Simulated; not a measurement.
**Surface bands of Rh(111), 11 layers**

Wanted: the surface levels of Rh(111), 11 layers, and its levels against the vacuum.

Calculated with an electronic-structure code; plane-wave DFT, PBE, built-in PAW, in the first sound run; inputs show where later runs differ.

Experimental background.

“Anisotropic work function of elemental crystals” (2019, arxiv:1902.07811) quotes from earlier work for Rh (clean (111) face, a compiled value): work function (clean (111) face, a compiled value) 5.46 eV.

### Step 1. Starting point

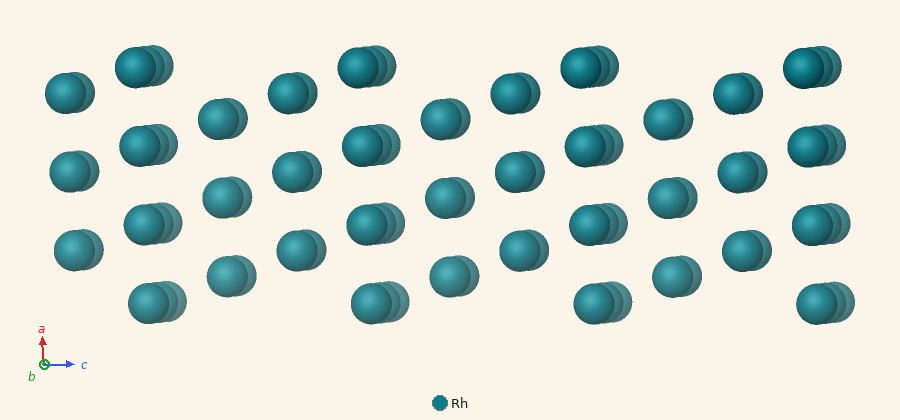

Start, viewed from the side, with the c axis across the page; rhodium blue. 3×2×1 cells are drawn. Some periodic images of atoms are drawn too.

The cell holds 11 atoms: 11 Rh. Cell: a = 2.687 Å, b = 2.687 Å, c = 39.939 Å, α = 90.0°, β = 90.0°, γ = 60.0°. Vacuum lies along c.

### Step 2. Relaxing the slab

The structure is relaxed first, because levels and dipoles at a surface follow the positions of the outer atoms.

Input file input.yaml:

```yaml
crystal:
  lattice:
    - [2.6870057685, 0.0, 0.0]
    - [1.3435028843, 2.3270152556, 0.0]
    - [0.0, 0.0, 39.9393102292]
  atoms:
    - { symbol: Rh, position: [0.6666666667, 0.6666666667, 0.2253418987] }
    - { symbol: Rh, position: [0.0, 0.0, 0.280273519] }
    - { symbol: Rh, position: [0.3333333333, 0.3333333333, 0.3352051392] }
    - { symbol: Rh, position: [0.6666666667, 0.6666666667, 0.3901367595] }
    - { symbol: Rh, position: [0.0, 0.0, 0.4450683797] }
    - { symbol: Rh, position: [0.3333333333, 0.3333333333, 0.5] }
    - { symbol: Rh, position: [0.6666666667, 0.6666666667, 0.5549316203] }
    - { symbol: Rh, position: [0.0, 0.0, 0.6098632405] }
    - { symbol: Rh, position: [0.3333333333, 0.3333333333, 0.6647948608] }
    - { symbol: Rh, position: [0.6666666667, 0.6666666667, 0.719726481] }
    - { symbol: Rh, position: [0.0, 0.0, 0.7746581013] }
kpoints:
  mp_grid: { grid: [18, 18, 1] }
hamiltonian:
  xc: pbe
scf:
  occupations: { method: fermi_dirac, width: 0.1 }
  convergence: { dr2_threshold: 1.0e-08 }
efield:
  axis: 3
  dipole_correction: true
  ramp_position: 0.97
  ramp_width: 0.06
relax:
  f_tol: 0.01
  max_steps: 60
  constraints: [{ sites: [3, 4, 5, 6, 7] }]
output:
  write_potential: true
  write_density: true
  volumetric_format: npy
```

On the command line:

```console
$ dft run input.yaml --threads 4 --pin off --max-ram 12288MiB --backend cpu --events-out ev --progress --plain --runs-dir out
```

Numbers of over 12 decimals in the logs are rounded to 6 here.

The program printed:

```text
Engine: dft, aarch64-unknown-linux-gnu
Pseudopotentials: kind: paw
Pseudopotential: Rh, paw, valence charge 17, recommended cutoff 420 eV (normal), Rh.paw
Functional definition: PBE
  parameter kappa = 0.804
  parameter beta = 0.066725
  exchange = pbe_x(kappa = kappa, mu = beta*pi^2/3)
  correlation = pbe_c(beta = beta)
Crystal: 11 atoms, lattice volume = 249.729 Å³
Basis set: ecut = 420 eV, 4939 PW (Γ), exchange–correlation on 36×36×540 points (8 copies of the dense FFT grid, shifted against one another)
Bands: 113, of which v1, the nominal top of the filled ones, is band 94 counted from 1 (93 counted from 0)
Symmetry: 6 space group operations
k-points: 37 of 324 (time reversal used)
Non-local potential: Rh, projectors of the file, l = 0: 3, l = 1: 2, l = 2: 2, l = 3: 1
PAW form: soft (Blöchl's): semilocal exchange-correlation on the pseudo side does not see the compensation charge
PAW one-centre angular grid: Rh, 590 points (default); XC on 64 Gauss nodes
Initial density: superposition of atomic densities (neutral atoms: chi_scale 0, normalization atom), corrected by the library's trained network
Initial wavefunctions: pseudopotential atomic-orbital guess
Functional: x = pbe(κ = 0.804, μ = 0.219515), c = pbe(β = 0.066725)
SCF iter   1: F=—  HF=-70430.386017 eV  |F-HF|=—  |Δ(HF+E_count)|=         —  Δρ=5.16e-3  dr2=9.56e-1  ethr=1.77e-3  p=0.000 e·Å  D=2.88e-13 V/Å  ΔV_dip=-0.00 eV  dr2_dipole=6.52e-7  V_vac-E_F(+/−)=5.02/5.02 eV  ⟨swp⟩=7.7  Hψ=18248  notcnv=0  defer=67
efield: sawtooth ramp at fractional position 0.9700 (set: `efield.ramp_position`, or a place that a band, a saddle search or an elastic batch's reference lends), width 0.0600; the density the first Hamiltonian is built on has a dipole p = 0.000 e·Å; the dipole correction subtracts the counter field D = 2.88e-13 V/Å, which shifts the + side's vacuum level by -0.00 eV against the − side's; the planar-averaged density in the ramp window peaks in size at 8.3e-6 e/Å³
preconditioner: auto → LDOS  [metal: Δε(μ)=0.011 eV  Ē_g=6.094 eV  σ=0.100 eV  W_gap=0.03  n_scr=32 (ndim 8)  ℏωp=23.4 eV  f_vac=0.372  D(μ)=15.97/eV (n_scr^D=204)  β→1.0]
SCF iter   2: F=—  HF=-70430.383963 eV  |F-HF|=—  |Δ(HF+E_count)|=   2.05e-3  Δρ=1.96e-3  dr2=6.30e-3  ethr=5.11e-4  p=-0.000 e·Å  D=-8.26e-6 V/Å  ΔV_dip=0.00 eV  dr2_dipole=1.93e-7  V_vac-E_F(+/−)=5.17/5.17 eV  ⟨swp⟩=1.8  Hψ=4879  notcnv=0  defer=108
SCF iter   3: F=—  HF=-70430.382939 eV  |F-HF|=—  |Δ(HF+E_count)|=   1.02e-3  Δρ=1.24e-3  dr2=6.04e-3  ethr=3.37e-6  p=-0.000 e·Å  D=-1.29e-6 V/Å  ΔV_dip=0.00 eV  dr2_dipole=5.83e-7  V_vac-E_F(+/−)=5.17/5.17 eV  ⟨swp⟩=3.0  Hψ=9079  notcnv=0  defer=108
SCF iter   4: F=—  HF=-70430.382106 eV  |F-HF|=—  |Δ(HF+E_count)|=   8.32e-4  Δρ=2.27e-4  dr2=3.99e-4  ethr=3.23e-6  p=-0.000 e·Å  D=-1.49e-6 V/Å  ΔV_dip=0.00 eV  dr2_dipole=5.36e-8  V_vac-E_F(+/−)=5.17/5.17 eV  ⟨swp⟩=2.0  Hψ=5850  notcnv=0  defer=108
SCF iter   5: F=—  HF=-70430.382107 eV  |F-HF|=—  |Δ(HF+E_count)|=   3.92e-7  Δρ=1.21e-4  dr2=8.19e-5  ethr=2.13e-7  p=-0.000 e·Å  D=-8.20e-7 V/Å  ΔV_dip=0.00 eV  dr2_dipole=6.72e-9  V_vac-E_F(+/−)=5.17/5.17 eV  ⟨swp⟩=2.6  Hψ=6479  notcnv=0  defer=108
SCF iter   6: F=—  HF=-70430.382093 eV  |F-HF|=—  |Δ(HF+E_count)|=   1.36e-5  Δρ=3.90e-5  dr2=8.56e-6  ethr=4.38e-8  p=-0.000 e·Å  D=-2.72e-7 V/Å  ΔV_dip=0.00 eV  dr2_dipole=1.50e-11  V_vac-E_F(+/−)=5.17/5.17 eV  ⟨swp⟩=2.0  Hψ=5776  notcnv=0  defer=108
SCF iter   7: F=—  HF=-70430.382360 eV  |F-HF|=—  |Δ(HF+E_count)|=   2.67e-4  Δρ=1.30e-5  dr2=5.45e-7  ethr=4.58e-9  p=-0.000 e·Å  D=-1.04e-7 V/Å  ΔV_dip=0.00 eV  dr2_dipole=3.08e-10  V_vac-E_F(+/−)=5.17/5.17 eV  ⟨swp⟩=2.1  Hψ=6021  notcnv=0  defer=108
SCF iter   8: F=—  HF=-70430.382361 eV  |F-HF|=—  |Δ(HF+E_count)|=   4.55e-7  Δρ=3.83e-6  dr2=2.93e-8  ethr=2.92e-10  p=-0.000 e·Å  D=-4.86e-8 V/Å  ΔV_dip=0.00 eV  dr2_dipole=2.06e-11  V_vac-E_F(+/−)=5.16/5.16 eV  ⟨swp⟩=2.4  Hψ=6912  notcnv=0  defer=107
SCF iter   9: F=-70430.382361 eV  HF=-70430.382361 eV  |F-HF|=5.57e-9  |Δ(HF+E_count)|=   6.91e-8  Δρ=9.41e-7  dr2=6.53e-9  ethr=5.35e-12  p=-0.000 e·Å  D=-1.17e-8 V/Å  ΔV_dip=0.00 eV  dr2_dipole=5.20e-12  V_vac-E_F(+/−)=5.16/5.16 eV  ⟨swp⟩=10.2  Hψ=30741  notcnv=0
SCF 1 converged in 9 iterations: F = -70430.382361 eV  dr2 = 6.53e-9
  greatest PAW one-centre occupation: 1.000 electrons in one spin orbital (limit 2), on the Rh atom at site 7 (counted from 0), in its partial waves of l = 0
relax step   1: F+E_penalty+E_count = -70430.38236083 eV  Δ(F+E_penalty+E_count) = +0.000e0 eV  max|allowed force component| = 1.876e-1 eV/Å  Δτ_max = 0.0000 Å  (9 SCF iters, accepted)
Initial density: handed on by an earlier stage of this run
Initial wavefunctions: those handed on with the density
iter 1 solved again at ethr=3.73e-4 eV; its pass at ethr=3.10e-3 eV (dr2=6.97e-1 eV) is discarded
SCF iter   1: F=—  HF=-70430.418843 eV  |F-HF|=—  |Δ(HF+E_count)|=         —  Δρ=1.03e-2  dr2=7.61e-1  ethr=3.73e-4  p=-0.000 e·Å  D=-1.17e-8 V/Å  ΔV_dip=0.00 eV  dr2_dipole=2.67e-12  V_vac-E_F(+/−)=5.17/5.17 eV  ⟨swp⟩=1.7  Hψ=13769  notcnv=0  defer=118
efield: sawtooth ramp at fractional position 0.9700 (set: `efield.ramp_position`, or a place that a band, a saddle search or an elastic batch's reference lends), width 0.0600; the density the first Hamiltonian is built on has a dipole p = -0.000 e·Å; the dipole correction subtracts the counter field D = -1.17e-8 V/Å, which shifts the + side's vacuum level by +0.00 eV against the − side's; the planar-averaged density in the ramp window peaks in size at 3.4e-6 e/Å³
preconditioner: auto → LDOS  [metal: Δε(μ)=0.006 eV  Ē_g=6.052 eV  σ=0.100 eV  W_gap=0.01  n_scr=32 (ndim 8)  ℏωp=23.4 eV  f_vac=0.370  D(μ)=15.90/eV (n_scr^D=204)  β→1.0]
SCF iter   2: F=—  HF=-70430.407370 eV  |F-HF|=—  |Δ(HF+E_count)|=   1.15e-2  Δρ=4.94e-3  dr2=7.93e-2  ethr=3.73e-4  p=-0.000 e·Å  D=-4.06e-7 V/Å  ΔV_dip=0.00 eV  dr2_dipole=1.23e-10  V_vac-E_F(+/−)=5.12/5.12 eV  ⟨swp⟩=2.0  Hψ=6129  notcnv=0  defer=118
SCF iter   3: F=—  HF=-70430.399246 eV  |F-HF|=—  |Δ(HF+E_count)|=   8.12e-3  Δρ=3.09e-3  dr2=3.98e-2  ethr=4.24e-5  p=0.000 e·Å  D=4.03e-7 V/Å  ΔV_dip=-0.00 eV  dr2_dipole=2.68e-10  V_vac-E_F(+/−)=5.20/5.20 eV  ⟨swp⟩=3.1  Hψ=8899  notcnv=0  defer=118
SCF iter   4: F=—  HF=-70430.393347 eV  |F-HF|=—  |Δ(HF+E_count)|=   5.90e-3  Δρ=3.50e-4  dr2=9.17e-4  ethr=2.13e-5  p=0.000 e·Å  D=9.28e-8 V/Å  ΔV_dip=-0.00 eV  dr2_dipole=6.58e-12  V_vac-E_F(+/−)=5.16/5.16 eV  ⟨swp⟩=2.2  Hψ=6171  notcnv=0  defer=118
[...]
SCF 2 converged in 9 iterations: F = -70430.393436 eV  dr2 = 9.05e-9
  greatest PAW one-centre occupation: 1.000 electrons in one spin orbital (limit 2), on the Rh atom at site 5 (counted from 0), in its partial waves of l = 0
relax step   2: F+E_penalty+E_count = -70430.39343625 eV  Δ(F+E_penalty+E_count) = -1.108e-2 eV  max|allowed force component| = 1.010e-1 eV/Å  Δτ_max = 0.0806 Å  (9 SCF iters, accepted)
SCF iter   1: F=—  HF=-70430.399702 eV  |F-HF|=—  |Δ(HF+E_count)|=         —  Δρ=3.71e-3  dr2=1.48e-1  ethr=5.01e-4  p=0.000 e·Å  D=1.68e-9 V/Å  ΔV_dip=-0.00 eV  dr2_dipole=3.24e-13  V_vac-E_F(+/−)=5.16/5.16 eV  ⟨swp⟩=3.8  Hψ=7579  notcnv=0  defer=118
efield: sawtooth ramp at fractional position 0.9700 (set: `efield.ramp_position`, or a place that a band, a saddle search or an elastic batch's reference lends), width 0.0600; the density the first Hamiltonian is built on has a dipole p = 0.000 e·Å; the dipole correction subtracts the counter field D = 1.68e-9 V/Å, which shifts the + side's vacuum level by -0.00 eV against the − side's; the planar-averaged density in the ramp window peaks in size at 1.8e-6 e/Å³
preconditioner: auto → LDOS  [metal: Δε(μ)=0.011 eV  Ē_g=6.065 eV  σ=0.100 eV  W_gap=0.03  n_scr=32 (ndim 8)  ℏωp=23.4 eV  f_vac=0.371  D(μ)=16.01/eV (n_scr^D=204)  β→1.0]
SCF iter   2: F=—  HF=-70430.398157 eV  |F-HF|=—  |Δ(HF+E_count)|=   1.54e-3  Δρ=1.67e-3  dr2=7.78e-3  ethr=7.94e-5  p=-0.000 e·Å  D=-3.80e-9 V/Å  ΔV_dip=0.00 eV  dr2_dipole=6.90e-14  V_vac-E_F(+/−)=5.17/5.17 eV  ⟨swp⟩=1.9  Hψ=5215  notcnv=0  defer=119
SCF iter   3: F=—  HF=-70430.396993 eV  |F-HF|=—  |Δ(HF+E_count)|=   1.16e-3  Δρ=1.07e-3  dr2=3.69e-3  ethr=4.16e-6  p=0.000 e·Å  D=9.28e-8 V/Å  ΔV_dip=-0.00 eV  dr2_dipole=2.30e-10  V_vac-E_F(+/−)=5.14/5.14 eV  ⟨swp⟩=3.0  Hψ=8612  notcnv=0  defer=119
SCF iter   4: F=—  HF=-70430.396362 eV  |F-HF|=—  |Δ(HF+E_count)|=   6.31e-4  Δρ=1.16e-4  dr2=8.64e-5  ethr=1.97e-6  p=0.000 e·Å  D=1.47e-7 V/Å  ΔV_dip=-0.00 eV  dr2_dipole=7.01e-13  V_vac-E_F(+/−)=5.16/5.16 eV  ⟨swp⟩=2.0  Hψ=6090  notcnv=0  defer=119
SCF iter   5: F=—  HF=-70430.396327 eV  |F-HF|=—  |Δ(HF+E_count)|=   3.50e-5  Δρ=5.39e-5  dr2=1.44e-5  ethr=4.62e-8  p=0.000 e·Å  D=7.89e-8 V/Å  ΔV_dip=-0.00 eV  dr2_dipole=5.44e-12  V_vac-E_F(+/−)=5.16/5.16 eV  ⟨swp⟩=3.0  Hψ=7669  notcnv=0  defer=119
SCF iter   6: F=—  HF=-70430.396604 eV  |F-HF|=—  |Δ(HF+E_count)|=   2.77e-4  Δρ=2.35e-5  dr2=3.97e-6  ethr=7.69e-9  p=0.000 e·Å  D=4.06e-8 V/Å  ΔV_dip=-0.00 eV  dr2_dipole=2.18e-11  V_vac-E_F(+/−)=5.16/5.16 eV  ⟨swp⟩=2.3  Hψ=5673  notcnv=0  defer=119
SCF iter   7: F=—  HF=-70430.396604 eV  |F-HF|=—  |Δ(HF+E_count)|=   6.50e-7  Δρ=6.00e-6  dr2=2.33e-7  ethr=2.13e-9  p=0.000 e·Å  D=1.33e-8 V/Å  ΔV_dip=-0.00 eV  dr2_dipole=2.71e-12  V_vac-E_F(+/−)=5.16/5.16 eV  ⟨swp⟩=1.3  Hψ=4186  notcnv=0  defer=119
SCF iter   8: F=—  HF=-70430.396605 eV  |F-HF|=—  |Δ(HF+E_count)|=   1.34e-7  Δρ=2.30e-6  dr2=1.34e-8  ethr=1.24e-10  p=0.000 e·Å  D=1.87e-9 V/Å  ΔV_dip=-0.00 eV  dr2_dipole=1.31e-11  V_vac-E_F(+/−)=5.16/5.16 eV  ⟨swp⟩=2.1  Hψ=6169  notcnv=0  defer=119
SCF iter   9: F=-70430.396605 eV  HF=-70430.396605 eV  |F-HF|=1.54e-9  |Δ(HF+E_count)|=   4.30e-8  Δρ=6.08e-7  dr2=1.72e-9  ethr=5.35e-12  p=0.000 e·Å  D=3.60e-9 V/Å  ΔV_dip=-0.00 eV  dr2_dipole=5.60e-12  V_vac-E_F(+/−)=5.16/5.16 eV  ⟨swp⟩=9.6  Hψ=28791  notcnv=0
SCF 3 converged in 9 iterations: F = -70430.396605 eV  dr2 = 1.72e-9
relax step   3: F+E_penalty+E_count = -70430.39660455 eV  Δ(F+E_penalty+E_count) = -3.168e-3 eV  max|allowed force component| = 7.335e-3 eV/Å  Δτ_max = 0.0283 Å  (9 SCF iters, accepted)
NSCF: frozen V_eff on 37 k-points
the band table was solved once a step of the walk had ended and its energy, with any forces and stress, was formed, with the checks that follow a solve (20853 applications of the Hamiltonian). They found nothing against the state; the energy, forces and stress were not computed again (output.eigenvalues in the input reference)
WARN: The output density's exchange-correlation potential varies sharply where the density is thin. Do not read a vacuum level from v_tot or v_xc, or from such a field of the output density. On a cell that repeats whose density bears no net charge and no dipole along the vacuum's axis use v_es (v_loc + v_h of the components); under efield.dipole_correction with no amplitude use v_es + v_field, which holds any externa [...]
SCF converged after 9 iterations
Free energy (F): -70430.396605 eV
Harris-Foulkes:  -70430.396605 eV  (|F-HF|=1.54e-9)
Internal energy: -70429.864953 eV  (E = F + TS)
E sigma→0 (E₀):  -70430.130779 eV
Entropy (-TS):   -0.531651 eV (-48.332 meV/atom)
Fermi energy:    11.529083 eV
Dipole field:    D = 0.000003 V/Å  (p = 0.000004 e·Å, saw-weighted, corrected)
Work function:   Φ+ = 5.1597 eV   Φ− = 5.1598 eV
Levels:          The Fermi level and band energies are counted from a zero that moves with the ramp; work functions are not
--- Per-component energies (eV) ---
  E_band       = -2948.666632
  E_kinetic    = 6304.211409
  E_local      = -542274.122490  (includes V_loc(G=0)·N_el)
  E_nonlocal   = 3903.176559
  E_hartree    = 267581.413458
  E_xc         = -2438.962408
  E_vxc        = -3061.552118  (∫ρ·V_xc dr)
  E_paw        = -39456.811256  (= ΣΔE_a)
  E_vpaw       = -2983.227235  (= ΣTr[D̂ρ^β])
  E_aug_tail   = 0.009382  (compensation charges beyond the density's cutoff)
  E_efield     = 0.000000  (sawtooth field / dipole correction)
  E_vefield    = 0.000000  (∫n·V_field dr)
  E_ewald      = 235951.220392
  E_smearing   = -0.531651  (= −TS)
  E_closure    = -0.000000  (closes the sum)
  Σ components = -70430.396605   (vs F -70430.396605, Δ=0.00e0)
--- Forces (eV/Å), atoms counted from 1 ---
  atom   1  Rh     0.00000000     0.00000000    -0.00097771
  atom   2  Rh     0.00000000    -0.00000000     0.00243138
  atom   3  Rh    -0.00000000     0.00000000    -0.00733492
  atom   4  Rh     0.00000000    -0.00000000    -0.22880137
  atom   5  Rh    -0.00000000    -0.00000000    -0.03251036
  atom   6  Rh     0.00000000     0.00000000     0.00000023
  atom   7  Rh     0.00000000     0.00000000     0.03251030
  atom   8  Rh    -0.00000000     0.00000000     0.22880150
  atom   9  Rh    -0.00000000    -0.00000000     0.00733485
  atom  10  Rh    -0.00000000     0.00000000    -0.00243154
  atom  11  Rh    -0.00000000    -0.00000000     0.00097786
  max |Σ_I F_I| component: 2.18e-7 eV/Å
--- Band table (eV; the first three rows and the last of 37) ---
  k-point 0: bands = [... 90 lower, 10.5402, 10.5440, 10.5440, 10.6605, 10.6750, 10.6750, 10.9043, 10.9043, ... 15 higher]
  k-point 1: bands = [... 90 lower, 10.5197, 10.5347, 10.6021, 10.6114, 10.7165, 10.7809, 10.8149, 10.9224, ... 15 higher]
  k-point 2: bands = [... 90 lower, 10.2610, 10.4043, 10.4526, 10.5387, 10.6309, 10.6451, 10.7812, 10.7983, ... 15 higher]
  k-point 36: bands = [... 90 lower, 11.5618, 11.6193, 11.6193, 11.7404, 11.7926, 11.7926, 11.9092, 11.9251, ... 15 higher]
--- Relaxed structure (3 steps of the walk, 3 accepted, 0 SCFs on fresh bases) ---
  F+E_penalty+E_count = -70430.39660455 eV   max|allowed force component| = 7.335e-3 eV/Å
  atoms:
    - { symbol: Rh, position: [0.666667, 0.666667, 0.224293] }
    - { symbol: Rh, position: [4.160124660244141e-19, -8.320249320333331e-19, 0.278964] }
    - { symbol: Rh, position: [0.333333, 0.333333, 0.334221] }
    - { symbol: Rh, position: [0.666667, 0.666667, 0.3901367595] }
    - { symbol: Rh, position: [0.0, 0.0, 0.4450683797] }
    - { symbol: Rh, position: [0.333333, 0.333333, 0.5] }
    - { symbol: Rh, position: [0.666667, 0.666667, 0.5549316203] }
    - { symbol: Rh, position: [0.0, 0.0, 0.6098632405] }
    - { symbol: Rh, position: [0.333333, 0.333333, 0.665779] }
    - { symbol: Rh, position: [0.666667, 0.666667, 0.721036] }
    - { symbol: Rh, position: [-3.3308798023602e-19, 6.6617596045964225e-19, 0.775707] }
```

Wall time 1.8 min (4 threads of Arm Neoverse V1, shared host); peak memory 1.3 GiB.

Step by step:

```tsv
step	energy less that of the first step (eV)	largest force component (eV/Å)
1	0.0000	0.1876
2	-0.0111	0.1010
3	-0.0142	0.0073
```

Forces are held to the 6 operations that the run works with; a distortion that breaks them can't arise in this run.

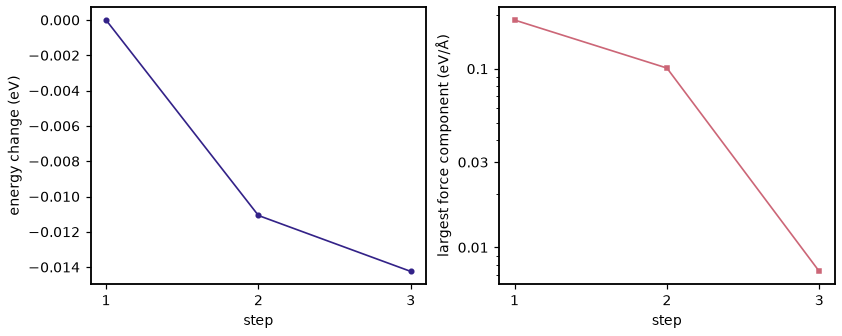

Energy and largest force along the relaxation.

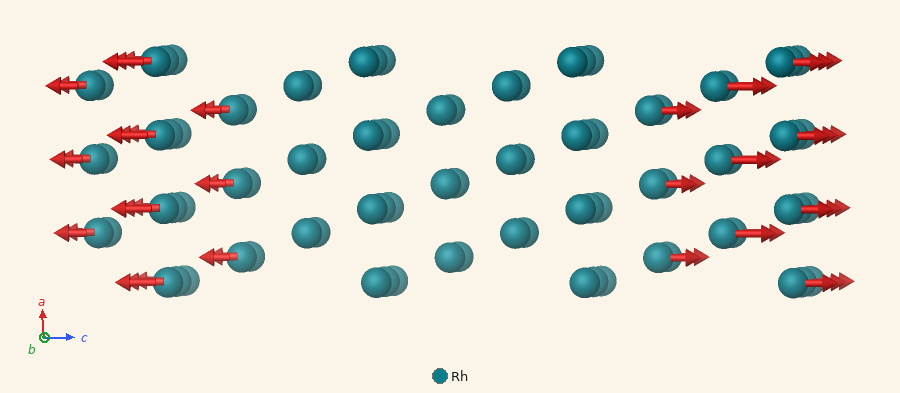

Displacements in the relaxation, exaggerated; the longest in the cell stands for 0.05 Å. 3×2×1 cells are drawn. Some periodic images of atoms are drawn too.

The atoms that moved most (Å):

```tsv
atom	dx	dy	dz	length
Rh2	0.000	0.000	-0.052	0.052
Rh10	0.000	0.000	0.052	0.052
Rh1	0.000	0.000	-0.042	0.042
Rh11	0.000	0.000	0.042	0.042
Rh3	0.000	0.000	-0.039	0.039
Rh9	0.000	0.000	0.039	0.039
```

Numbers from this step:

- energy at zero smearing: -70430.1308 eV
- work function, upper face: 5.160 eV

The relaxation took 3 steps and lowered the energy by 0.014 eV; the largest force on the free atoms ends at 0.0073 eV/Å.

The work function of the upper face is 5.16 eV.

(Continued in part 2 of 3.)

[Logs are printed without paths, hosts, clocks, repeated set-up lines and the standing remarks that a program may print on its own settings, such as how far it seeks lower states.]

[Hosts, paths, dates, database ids (printed as entryN), source tags and the programs' standing remarks are cut or masked in the printed files.]

[Maps of the electrostatic potential energy from the program leave out the sawtooth potential of an applied field or a dipole correction, so their vacuum need not be flat; planar profiles and work functions include it.]
